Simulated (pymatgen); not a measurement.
# X-ray and neutron powder patterns of Ti₃Sb

Ti₃Sb, cubic, space group Pm3̄n (No. 223), with a = 5.218 Å. Both patterns were computed from this one structure by kinematic theory, for Cu Kα₁ radiation (1.5406 Å) and neutrons of 1.909 Å (nuclear scattering alone). The axis Q = 4π sin θ/λ doesn’t depend on the wavelength, so lines of the same planes stand at the same place.

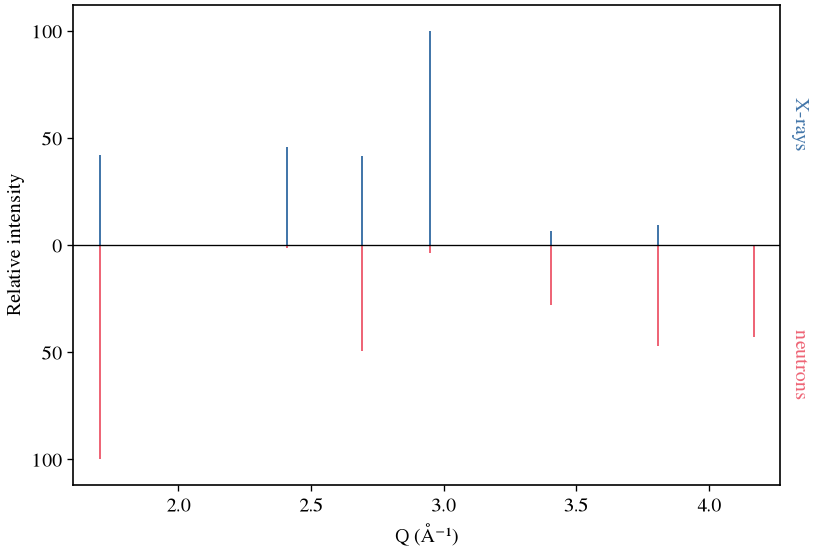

In the range that both cover, (211) (d = 2.130 Å) is the strongest line with X-rays and (110) (d = 3.690 Å) with neutrons. (110) goes from 42 % with X-rays to 100 % with neutrons. (211) goes from 100 % with X-rays to 4 % with neutrons. X-rays scatter from electrons, so Sb with 51 of them outweighs Ti with 22, and the atoms' scattering falls off towards high Q. Neutrons scatter from nuclei, without such a fall-off, and with scattering lengths that have nothing to do with the number of electrons: 5.6 fm for Sb and −3.4 fm for Ti. The negative sign of Ti means a phase opposite to that of the other nuclei. Both patterns are scaled to their strongest line in the range shown; lines under about 2 % are missing.

Measured cost of the runs behind these results (pymatgen, Ti3Sb), all on 1 thread of Arm Neoverse N1, shared host:

| run | wall time |
| --- | --- |
| X-ray powder pattern | 2.7 s |
| neutron powder pattern | 2.7 s |
